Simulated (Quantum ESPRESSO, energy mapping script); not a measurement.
## FeSb: energy mapping under LDA, QE, GBRV

Wanted: the magnetic order of FeSb, its couplings and an estimate of its ordering temperature, by LDA, QE, GBRV.

Program: Quantum ESPRESSO 7.5. Level of theory: LDA; plane waves, collinear spin, no spin–orbit coupling. Results are calculated unless marked as measured.

The database entry behind the starting cell differs from later determinations by our own check (0.1 to 0.3 % short, probably kX units), so it need not match the best structure at ambient conditions.

**1. The structure**

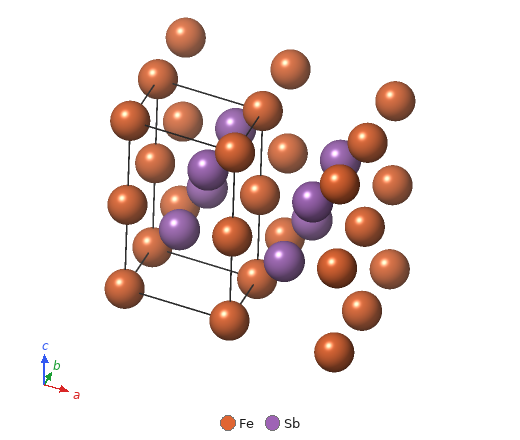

Start, viewed slightly off an axis; iron orange, antimony purple. 2×2×1 cells are drawn. Some periodic images of atoms are drawn too.

Coordinates:

```cif
data_structure
_symmetry_space_group_name_H-M 'P6_3/mmc'
_symmetry_Int_Tables_number 194
_cell_length_a 4.0600
_cell_length_b 4.0600
_cell_length_c 5.1300
_cell_angle_alpha 90.000
_cell_angle_beta 90.000
_cell_angle_gamma 120.000
_cell_volume 73.23
loop_
_atom_site_label
_atom_site_type_symbol
_atom_site_symmetry_multiplicity
_atom_site_Wyckoff_symbol
_atom_site_fract_x
_atom_site_fract_y
_atom_site_fract_z
_atom_site_occupancy
Fe1 Fe 2 a 0.00000 0.00000 0.00000 1
Sb1 Sb 2 c 0.33333 0.66667 0.25000 1
```

A plain semilocal functional is the cheapest rung. It tends to spread open shells too far. These runs use Quantum ESPRESSO.

**2. Order 1: parallel, cell A of 4 atoms**

The parallel order is the zero of energy for this cell and mesh.

The potential files are GBRV's for LDA; pw.x takes the functional from them.

Input file pw.in:

```
&control
  calculation = 'scf'
  prefix = 'pw'
  outdir = './tmp/'
  pseudo_dir = './pseudo/'
  verbosity = 'low'
/
&system
  ibrav = 0
  nat = 4
  ntyp = 2
  ecutwfc = 45
  ecutrho = 360
  nbnd = 47
  occupations = 'smearing'
  smearing = 'fd'
  degauss = 0.00734986
  nspin = 2
  starting_magnetization(1) = 0.1750
/
&electrons
  conv_thr = 1.0e-08
  electron_maxstep = 120
  mixing_beta = 0.3
  mixing_mode = 'plain'
/
ATOMIC_SPECIES
  Fe 55.8450 Fe.upf
  Sb 121.7600 Sb.upf
CELL_PARAMETERS angstrom
  4.06000000 0.00000000 0.00000000
  -2.03000000 3.51606314 0.00000000
  0.00000000 0.00000000 5.13000000
ATOMIC_POSITIONS crystal
  Fe 0.00000000 0.00000000 0.00000000
  Fe 0.00000000 0.00000000 0.50000000
  Sb 0.33333333 0.66666667 0.25000000
  Sb 0.66666667 0.33333333 0.75000000
K_POINTS automatic
  10 10 7 0 0 0
```

Run with:

```console
> OMP_NUM_THREADS=1 mpirun -n 4 pw.x -nk 4 -in pw.in > pw.out
```

Log:

```text
Program PWSCF v.7.5 starts
[...]
unit-cell volume          =     494.1931 (a.u.)^3
     number of atoms/cell      =            4
[...]
number of electrons       =        62.00
     number of Kohn-Sham states=           47
     kinetic-energy cutoff     =      45.0000  Ry
     charge density cutoff     =     360.0000  Ry
     scf convergence threshold =      1.0E-08
[...]
Exchange-correlation=  SLA  PZ   NOGX NOGC
[...]
atomic species   magnetization
[...]
24 Sym. Ops., with inversion, found (12 have fractional translation)
[...]
number of k points=    56  Fermi-Dirac smearing, width (Ry)=  0.0073
[...]
iteration #  1     ecut=    45.00 Ry     beta= 0.30
[...]
total energy              =    -867.95776711 Ry
     estimated scf accuracy    <       8.48867851 Ry
     total magnetization       =     3.32 Bohr mag/cell
     absolute magnetization    =     3.86 Bohr mag/cell
     iteration #  2     ecut=    45.00 Ry     beta= 0.30
[...]
total energy              =    -868.40318587 Ry
     estimated scf accuracy    <      11.66233731 Ry
     total magnetization       =     0.65 Bohr mag/cell
     absolute magnetization    =     1.26 Bohr mag/cell
     iteration #  3     ecut=    45.00 Ry     beta= 0.30
[...]
total energy              =    -869.63182092 Ry
     estimated scf accuracy    <       0.74000581 Ry
     total magnetization       =     3.52 Bohr mag/cell
     absolute magnetization    =     4.04 Bohr mag/cell
[...]
total energy              =    -869.75000721 Ry
     estimated scf accuracy    <       0.00002986 Ry
     total magnetization       =     3.01 Bohr mag/cell
     absolute magnetization    =     3.53 Bohr mag/cell
     iteration # 11     ecut=    45.00 Ry     beta= 0.30
[...]
total energy              =    -869.75004972 Ry
     estimated scf accuracy    <       0.00000337 Ry
     total magnetization       =     2.96 Bohr mag/cell
     absolute magnetization    =     3.47 Bohr mag/cell
     iteration # 12     ecut=    45.00 Ry     beta= 0.30
```

Elapsed: 62 s, on 4 MPI ranks of Arm Neoverse V2, shared host; peak memory 0.7 GiB.

The run was stopped unfinished when the time set aside for it ran out, so what it printed is not taken as a result.

**3. Order 2: parallel, cell B of 8 atoms**

A new cell needs its own zero of energy.

Input file pw.in:

```
&control
  calculation = 'scf'
  prefix = 'pw'
  outdir = './tmp/'
  pseudo_dir = './pseudo/'
  verbosity = 'low'
/
&system
  ibrav = 0
  nat = 8
  ntyp = 2
  ecutwfc = 45
  ecutrho = 360
  nbnd = 89
  occupations = 'smearing'
  smearing = 'fd'
  degauss = 0.00734986
  nspin = 2
  starting_magnetization(1) = 0.1750
/
&electrons
  conv_thr = 2.0e-08
  electron_maxstep = 120
  mixing_beta = 0.3
  mixing_mode = 'plain'
/
ATOMIC_SPECIES
  Fe 55.8450 Fe.upf
  Sb 121.7600 Sb.upf
CELL_PARAMETERS angstrom
  4.06000000 0.00000000 0.00000000
  2.03000000 -3.51606314 -5.13000000
  2.03000000 3.51606314 -5.13000000
ATOMIC_POSITIONS crystal
  Fe 0.00000000 0.00000000 0.00000000
  Fe 0.50000000 0.50000000 0.50000000
  Fe 0.25000000 0.75000000 0.75000000
  Fe 0.75000000 0.25000000 0.25000000
  Sb 0.12500000 0.54166667 0.20833333
  Sb 0.62500000 0.04166667 0.70833333
  Sb 0.87500000 0.45833333 0.79166667
  Sb 0.37500000 0.95833333 0.29166667
K_POINTS automatic
  10 10 10 0 0 0
```

Log:

```text
Program PWSCF v.7.5 starts
[...]
unit-cell volume          =     988.3862 (a.u.)^3
     number of atoms/cell      =            8
[...]
number of electrons       =       124.00
     number of Kohn-Sham states=           89
     kinetic-energy cutoff     =      45.0000  Ry
     charge density cutoff     =     360.0000  Ry
     scf convergence threshold =      2.0E-08
[...]
Exchange-correlation=  SLA  PZ   NOGX NOGC
[...]
atomic species   magnetization
[...]
4 Sym. Ops., with inversion, found
[...]
number of k points=   282  Fermi-Dirac smearing, width (Ry)=  0.0073
[...]
iteration #  1     ecut=    45.00 Ry     beta= 0.30
```

It took 62 s on 4 MPI ranks; peak memory 4.5 GiB.

The run was stopped unfinished when the time set aside for it ran out, so what it printed is not taken as a result.

**4. Run 3 (parallel; cell C, 8 atoms)**

A new cell needs its own zero of energy.

Input file pw.in:

```
&control
  calculation = 'scf'
  prefix = 'pw'
  outdir = './tmp/'
  pseudo_dir = './pseudo/'
  verbosity = 'low'
/
&system
  ibrav = 0
  nat = 8
  ntyp = 2
  ecutwfc = 45
  ecutrho = 360
  nbnd = 89
  occupations = 'smearing'
  smearing = 'fd'
  degauss = 0.00734986
  nspin = 2
  starting_magnetization(1) = 0.1750
/
&electrons
  conv_thr = 2.0e-08
  electron_maxstep = 120
  mixing_beta = 0.3
  mixing_mode = 'plain'
/
ATOMIC_SPECIES
  Fe 55.8450 Fe.upf
  Sb 121.7600 Sb.upf
CELL_PARAMETERS angstrom
  -4.06000000 0.00000000 0.00000000
  0.00000000 0.00000000 -5.13000000
  0.00000000 -7.03212628 0.00000000
ATOMIC_POSITIONS crystal
  Fe 0.50000000 0.00000000 0.50000000
  Fe 0.00000000 0.00000000 0.00000000
  Fe 0.50000000 0.50000000 0.50000000
  Fe 0.00000000 0.50000000 0.00000000
  Sb 0.50000000 0.75000000 0.16666667
  Sb 0.00000000 0.75000000 0.66666667
  Sb 0.00000000 0.25000000 0.33333333
  Sb 0.50000000 0.25000000 0.83333333
K_POINTS automatic
  9 7 5 0 0 0
```

Log:

```text
Program PWSCF v.7.5 starts
[...]
unit-cell volume          =     988.3862 (a.u.)^3
     number of atoms/cell      =            8
[...]
number of electrons       =       124.00
     number of Kohn-Sham states=           89
     kinetic-energy cutoff     =      45.0000  Ry
     charge density cutoff     =     360.0000  Ry
     scf convergence threshold =      2.0E-08
[...]
Exchange-correlation=  SLA  PZ   NOGX NOGC
[...]
atomic species   magnetization
[...]
4 Sym. Ops., with inversion, found
[...]
number of k points=    90  Fermi-Dirac smearing, width (Ry)=  0.0073
[...]
iteration #  1     ecut=    45.00 Ry     beta= 0.30
```

Run time: 62 s. Hardware: 4 MPI ranks; peak memory 1.8 GiB.

The run was stopped unfinished when the time set aside for it ran out, so what it printed is not taken as a result.

**5. The fit**

Each energy difference is a sum of couplings weighted by the pairs that the order reverses. A few near shells are fitted to the differences by least squares. Energies are those extrapolated to zero occupation width, not the free energies F.

No pair of orders in one cell converged with its signs kept, so no coupling can be fitted.

**6. What came out**

```yaml
couplings: not obtained
```

In words: The runs did not converge or finish, so there are no energies to compare.

[Logs and program files are shortened in this print: banners, set-up blocks, solver, clock and traceback lines can be left out without a mark of their own.]

[Logs are printed without paths, hosts, clocks, repeated set-up lines and the standing remarks that a program may print on its own settings, such as how far it seeks lower states.]

[Hosts, paths, dates, database ids (printed as entryN), source tags and the programs' standing remarks are cut or masked in the printed files.]

[Where a cell is said to come from a database of computed structures, the database is the Materials Project.]
